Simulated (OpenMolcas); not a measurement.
## Os⁴⁺: multiconfigurational calculation

System: Os⁴⁺.
Method: state-averaged SS-CASPT2, IPEA shift 0.25, real shift 0.2 hartree, closed shells 5s 5p correlated, active space 4 electrons in the shell 5d, basis ANO-RCC-VTZP, DKH2 scalar Hamiltonian, spin-orbit coupling by RASSI with atomic mean-field integrals (OpenMolcas).

### The input
```
&GATEWAY
Coord
1

Os 0.0 0.0 0.0
Basis=ANO-RCC-VTZP
Group=XYZ
NoMove
AngMom=0.0 0.0 0.0
AMFI
&SEWARD
&RASSCF
FileOrb=start.orb
Symmetry=1
Spin=5
nActEl=4 0 0
Inactive=15 19
Ras2=5 0
CIRoot=5 5 1
SDav=5
CIMx=300
Iter=120 100
PrWF=0.3
OrbListing=Nothing
MaxOrb=0
Atom
>>> COPY $Project.JobIph JOB001
&RASSCF
FileOrb=start.orb
Symmetry=1
Spin=3
nActEl=4 0 0
Inactive=15 19
Ras2=5 0
CIRoot=45 45 1
SDav=45
CIMx=300
Iter=120 100
PrWF=0.3
OrbListing=Nothing
MaxOrb=0
Atom
>>> COPY $Project.JobIph JOB002
&RASSCF
FileOrb=start.orb
Symmetry=1
Spin=1
nActEl=4 0 0
Inactive=15 19
Ras2=5 0
CIRoot=50 50 1
SDav=50
CIMx=300
Iter=120 100
PrWF=0.3
OrbListing=Nothing
MaxOrb=0
Atom
>>> COPY $Project.JobIph JOB003
&RASSI
NrOfJobIphs=3 5 45 50
1 2 3 4 5
1 2 3 4 5 6 7 8 9 10 11 12 13 14 15 16 17 18 19 20 21 22 23 24 25 26 27
28 29 30 31 32 33 34 35 36 37 38 39 40 41 42 43 44 45
1 2 3 4 5 6 7 8 9 10 11 12 13 14 15 16 17 18 19 20 21 22 23 24 25 26 27
28 29 30 31 32 33 34 35 36 37 38 39 40 41 42 43 44 45 46 47 48 49 50
IphNames
JOB001
JOB002
JOB003
EJob
SpinOrbit
DIPRint=1.0
SOCoupling=1000.0
Subsets=2
MEES
Property=10
'ANGMOM' 1 'ANGMOM' 2 'ANGMOM' 3 'MLTPL  1' 1 'MLTPL  1' 2 'MLTPL  1' 3
'AMFI' 1 'AMFI' 2 'AMFI' 3 'MLTPL  2' 6
SOProperty=3
'ANGMOM' 1 'ANGMOM' 2 'ANGMOM' 3
>>> COPY JOB001 $Project.JobIph
&CASPT2
Multistate=5 1 2 3 4 5
Frozen=14 16
IPEA=0.25
Shift=0.2
MaxIter=60
WThr=0.0 0.3 0.05
PrWF=0.5
NoMix
>>> COPY JOB002 $Project.JobIph
&CASPT2
Multistate=45 1 2 3 4 5 6 7 8 9 10 11 12 13 14 15 16 17 18 19 20 21 22
23 24 25 26 27 28 29 30 31 32 33 34 35 36 37 38 39 40 41 42 43 44 45
Frozen=14 16
IPEA=0.25
Shift=0.2
MaxIter=60
WThr=0.0 0.3 0.05
PrWF=0.5
NoMix
>>> COPY JOB003 $Project.JobIph
&CASPT2
Multistate=50 1 2 3 4 5 6 7 8 9 10 11 12 13 14 15 16 17 18 19 20 21 22
23 24 25 26 27 28 29 30 31 32 33 34 35 36 37 38 39 40 41 42 43 44 45 46
47 48 49 50
Frozen=14 16
IPEA=0.25
Shift=0.2
MaxIter=60
WThr=0.0 0.3 0.05
PrWF=0.5
NoMix
```

The file start.orb holds starting orbitals from an earlier step. A driver script formed the levels outside the program, from RASSI's spin-orbit matrix and the CASPT2 energies (for multi-state variants, the effective Hamiltonian), averaged over the components of each term or state. The log and the time are those of the CASPT2 step.

Launched with:
```bash
OMP_NUM_THREADS=1 MOLCAS_MEM=1689 MOLCAS_PROJECT=a pymolcas a.inp > a.log  # once for each step of the input, in one work folder
```

### Output (extracts)
```
--- CASPT2 ---
Orbital specifications:
      -----------------------

      Symmetry species                           1   2
                                                ag  au
      Frozen orbitals                           14  16
      Inactive orbitals                          1   3
      Active orbitals                            5   0
      Secondary orbitals                        31  34
      Deleted orbitals                           0   0
      Number of basis functions                 51  53
Type of calculation                        MS-CASPT2
      Fock operator                              state-specific
      IPEA shift                                 0.25
      Real shift                                 0.20
      Imaginary shift                            0.00
      The input orbitals will be transformed to quasi-canonical
Reference energy:      -17234.2972571428
      E2 (Non-variational):      -0.2635285004
      Shift correction:          -0.0077137367
      E2 (Variational):          -0.2712422371
      Total energy:          -17234.5684993799
      Residual norm:              0.0000000315
      Reference weight:           0.96286
      Contributions to the CASPT2 correlation energy
      Active & Virtual Only:         -0.0291873680
      One Inactive Excited:          -0.1287779726
      Two Inactive Excited:          -0.1055631598
Reference energy:      -17234.2972571428
      E2 (Non-variational):      -0.2635094459
      Shift correction:          -0.0077120302
      E2 (Variational):          -0.2712214760
      Total energy:          -17234.5684786188
      Residual norm:              0.0000000276
      Reference weight:           0.96287
      Contributions to the CASPT2 correlation energy
      Active & Virtual Only:         -0.0291872239
      One Inactive Excited:          -0.1287586086
      Two Inactive Excited:          -0.1055636134
::    CASPT2 Root  1     Total energy: -17234.56849938
::    CASPT2 Root  2     Total energy: -17234.56847862
::    CASPT2 Root  3     Total energy: -17234.56849310
::    CASPT2 Root  4     Total energy: -17234.56852064
::    CASPT2 Root  5     Total energy: -17234.56849686
::    MS-CASPT2 Root  1     Total energy: -17234.56852064
::    MS-CASPT2 Root  2     Total energy: -17234.56850474
::    MS-CASPT2 Root  3     Total energy: -17234.56849810
::    MS-CASPT2 Root  4     Total energy: -17234.56849064
::    MS-CASPT2 Root  5     Total energy: -17234.56847448
--- CASPT2 ---
Orbital specifications:
      -----------------------

      Symmetry species                           1   2
                                                ag  au
      Frozen orbitals                           14  16
      Inactive orbitals                          1   3
      Active orbitals                            5   0
      Secondary orbitals                        31  34
      Deleted orbitals                           0   0
      Number of basis functions                 51  53
Type of calculation                        MS-CASPT2
      Fock operator                              state-specific
      IPEA shift                                 0.25
      Real shift                                 0.20
      Imaginary shift                            0.00
      The input orbitals will be transformed to quasi-canonical
Reference energy:      -17234.2152195012
      E2 (Non-variational):      -0.2721025829
      Shift correction:          -0.0081970017
      E2 (Variational):          -0.2802995847
      Total energy:          -17234.4955190859
      Residual norm:              0.0000006597
      Reference weight:           0.96063
      Contributions to the CASPT2 correlation energy
      Active & Virtual Only:         -0.0347543051
      One Inactive Excited:          -0.1344545219
      Two Inactive Excited:          -0.1028937560
Reference energy:      -17234.2152195012
      E2 (Non-variational):      -0.2722431734
      Shift correction:          -0.0082363190
      E2 (Variational):          -0.2804794924
      Total energy:          -17234.4956989936
      Residual norm:              0.0000007396
      Reference weight:           0.96045
      Contributions to the CASPT2 correlation energy
      Active & Virtual Only:         -0.0348410943
      One Inactive Excited:          -0.1345076138
      Two Inactive Excited:          -0.1028944654
::    CASPT2 Root  1     Total energy: -17234.49551909
::    CASPT2 Root  2     Total energy: -17234.49569899
::    CASPT2 Root  3     Total energy: -17234.49554820
::    CASPT2 Root  4     Total energy: -17234.49554586
::    CASPT2 Root  5     Total energy: -17234.49554741
::    CASPT2 Root  6     Total energy: -17234.49592225
::    CASPT2 Root  7     Total energy: -17234.49557943
::    CASPT2 Root  8     Total energy: -17234.49552052
::    CASPT2 Root  9     Total energy: -17234.49566237
::    CASPT2 Root 10     Total energy: -17234.49567668
::    CASPT2 Root 11     Total energy: -17234.49560760
::    CASPT2 Root 12     Total energy: -17234.49408854
::    CASPT2 Root 13     Total energy: -17234.49409175
::    CASPT2 Root 14     Total energy: -17234.49410053
::    CASPT2 Root 15     Total energy: -17234.48843287
::    CASPT2 Root 16     Total energy: -17234.48872624
::    CASPT2 Root 17     Total energy: -17234.48888298
::    CASPT2 Root 18     Total energy: -17234.48891308
::    CASPT2 Root 19     Total energy: -17234.48843821
::    CASPT2 Root 20     Total energy: -17234.48860404
::    CASPT2 Root 21     Total energy: -17234.48850499
::    CASPT2 Root 22     Total energy: -17234.47994645
::    CASPT2 Root 23     Total energy: -17234.48004348
::    CASPT2 Root 24     Total energy: -17234.48000454
::    CASPT2 Root 25     Total energy: -17234.47998733
::    CASPT2 Root 26     Total energy: -17234.48017383
::    CASPT2 Root 27     Total energy: -17234.48008470
::    CASPT2 Root 28     Total energy: -17234.47986993
::    CASPT2 Root 29     Total energy: -17234.47997326
::    CASPT2 Root 30     Total energy: -17234.47986082
--- CASPT2 ---
Orbital specifications:
      -----------------------

      Symmetry species                           1   2
                                                ag  au
      Frozen orbitals                           14  16
      Inactive orbitals                          1   3
      Active orbitals                            5   0
      Secondary orbitals                        31  34
      Deleted orbitals                           0   0
      Number of basis functions                 51  53
Type of calculation                        MS-CASPT2
      Fock operator                              state-specific
      IPEA shift                                 0.25
      Real shift                                 0.20
      Imaginary shift                            0.00
      The input orbitals will be transformed to quasi-canonical
Reference energy:      -17234.1743162121
      E2 (Non-variational):      -0.2761560571
      Shift correction:          -0.0083865450
      E2 (Variational):          -0.2845426021
      Total energy:          -17234.4588588141
      Residual norm:              0.0000005088
      Reference weight:           0.95975
      Contributions to the CASPT2 correlation energy
      Active & Virtual Only:         -0.0370576183
      One Inactive Excited:          -0.1377313043
      Two Inactive Excited:          -0.1013671344
Reference energy:      -17234.1743162121
      E2 (Non-variational):      -0.2762129329
      Shift correction:          -0.0083919623
      E2 (Variational):          -0.2846048953
      Total energy:          -17234.4589211073
      Residual norm:              0.0000005159
      Reference weight:           0.95973
      Contributions to the CASPT2 correlation energy
      Active & Virtual Only:         -0.0370147194
      One Inactive Excited:          -0.1378807429
      Two Inactive Excited:          -0.1013174706
::    CASPT2 Root  1     Total energy: -17234.45885881
::    CASPT2 Root  2     Total energy: -17234.45892111
::    CASPT2 Root  3     Total energy: -17234.45902107
::    CASPT2 Root  4     Total energy: -17234.45893287
::    CASPT2 Root  5     Total energy: -17234.45872583
::    CASPT2 Root  6     Total energy: -17234.45906640
::    CASPT2 Root  7     Total energy: -17234.45908869
::    CASPT2 Root  8     Total energy: -17234.45884361
::    CASPT2 Root  9     Total energy: -17234.45877956
::    CASPT2 Root 10     Total energy: -17234.45868809
::    CASPT2 Root 11     Total energy: -17234.45876221
::    CASPT2 Root 12     Total energy: -17234.45900789
::    CASPT2 Root 13     Total energy: -17234.45878539
::    CASPT2 Root 14     Total energy: -17234.45337424
::    CASPT2 Root 15     Total energy: -17234.45334927
::    CASPT2 Root 16     Total energy: -17234.45339523
::    CASPT2 Root 17     Total energy: -17234.45372578
::    CASPT2 Root 18     Total energy: -17234.45349163
::    CASPT2 Root 19     Total energy: -17234.45392310
::    CASPT2 Root 20     Total energy: -17234.45376686
::    CASPT2 Root 21     Total energy: -17234.45338517
::    CASPT2 Root 22     Total energy: -17234.45391733
::    CASPT2 Root 23     Total energy: -17234.43795673
::    CASPT2 Root 24     Total energy: -17234.43768398
::    CASPT2 Root 25     Total energy: -17234.43781436
::    CASPT2 Root 26     Total energy: -17234.43766820
::    CASPT2 Root 27     Total energy: -17234.43775856
::    CASPT2 Root 28     Total energy: -17234.43770048
::    CASPT2 Root 29     Total energy: -17234.41528920
::    CASPT2 Root 30     Total energy: -17234.41550506
```

### Spin-orbit levels, grouped by J and assigned (the lowest 15)

```tsv
Configuration	Level	E (cm⁻¹)	LS purity (%)	Landé g
5d⁴	⁵D₀	0	65	–
5d⁴	⁵D₁	4,326	84	1.499
5d⁴	⁵D₂	8,165	92	1.477
5d⁴	⁵D₃	11,160	88	1.457
5d⁴	⁵D₄	13,210	70	1.403
5d⁴	J = 0 (even, mixed)	19,070	52	–
5d⁴	³H₄	21,270	57	0.970
5d⁴	³G₃	25,050	61	0.905
5d⁴	³F₂	25,630	68	0.811
5d⁴	³P₁	25,730	77	1.398
5d⁴	³H₅	26,350	77	1.072
5d⁴	³H₆	28,680	75	1.126
5d⁴	J = 4 (even, mixed)	31,040	50	1.047
5d⁴	J = 2 (even, mixed)	31,710	49	1.300
5d⁴	J = 4 (even, mixed)	32,990	36	1.129
```

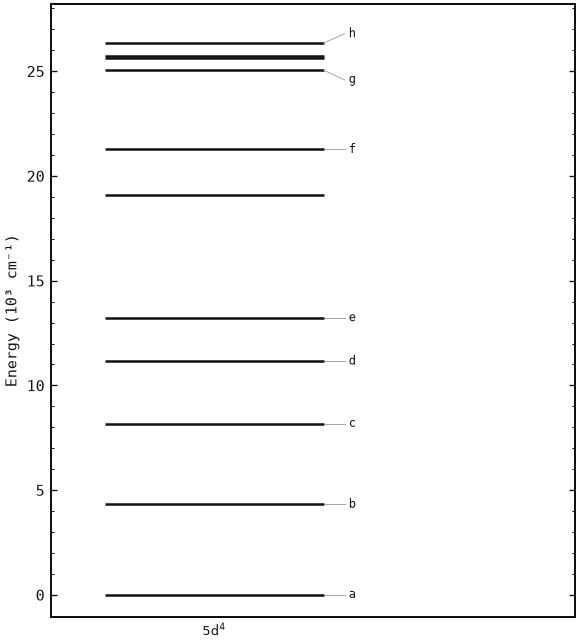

Figure 1. The lowest computed levels of Os⁴⁺, 8 of them lettered. a: 5d⁴ ⁵D₀ at 0; b: 5d⁴ ⁵D₁ at 4,330 cm⁻¹; c: 5d⁴ ⁵D₂ at 8,160 cm⁻¹; d: 5d⁴ ⁵D₃ at 11,200 cm⁻¹; e: 5d⁴ ⁵D₄ at 13,200 cm⁻¹; f: 5d⁴ ³H₄ at 21,300 cm⁻¹; g: 5d⁴ ³G₃ at 25,100 cm⁻¹; h: 5d⁴ ³H₅ at 26,300 cm⁻¹.

### Summary

- outcome: converged; degenerate states are split by up to 271 cm⁻¹
- lowest level: 5d⁴ ⁵D₀
- first excited level: 5d⁴ ⁵D₁, 4,326 cm⁻¹ (measured: 4,311)
- energy of the lowest spin-free term: −17234.56850 hartree
- energy of the lowest spin-orbit level: −17234.63014 hartree
- CASPT2 correlation energy: −0.2712 hartree
- largest spread among components of a term: 270.8 cm⁻¹
- lowest reference weight: 0.949
- hardware: 1 thread of Intel Xeon (Sapphire Rapids), 64 GiB of memory available, shared host
- wall time: 49 s

### Notes

The components of ³F, which symmetry makes degenerate, are split by 271 cm⁻¹ in CASPT2, and those of 8 more by over 50 cm⁻¹. This is an artefact; the levels of such states rest on averages and are uncertain by about as much. The run is of multi-state type; this report uses its single-state energies. Caveats: only configurations of the active space are included.
